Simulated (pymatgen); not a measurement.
# EuPd₂Si₂: neutron powder diffraction

EuPd₂Si₂ is tetragonal, space group I4/mmm (No. 139). This is a computed pattern, not a measured one: kinematic neutron intensities for neutrons of 1.5402 Å from 0° to 70°, with B factors of 1.0 to 1.7 Å², nuclear scattering alone. Lines under 0.5 % of the strongest are left out.

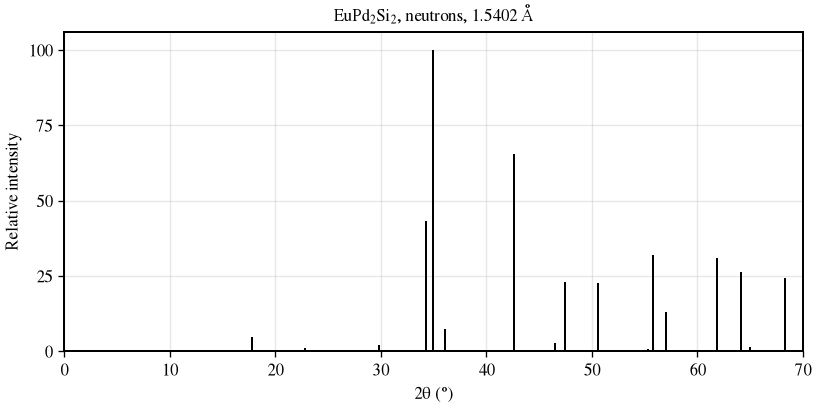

**What d belongs to the highest line, at 2θ = 34.92°?** d = λ / (2 sin θ) = 1.5402 / (2 × sin 17.460°) = 2.567 Å; the planes are (112).

**Where would the line at 55.82° stand with neutrons of 1.15 Å?** The spacing stays at 1.645 Å, so sin θ = 1.15 / (2 × 1.645) = 0.3495 and 2θ = 40.9°.

**(200) stands at 42.63° and (004) at 36.06°. What are a and c of this tetragonal cell?** (200) gives a = d√(h² + k²) = 2.118 × 2.000 = 4.24 Å; (004) gives c = 4d = 4 × 2.488 = 9.95 Å.

Measured cost: 1.2 s on 1 thread of Arm Neoverse V2, shared host (pymatgen, neutron powder pattern, EuSi2Pd2).
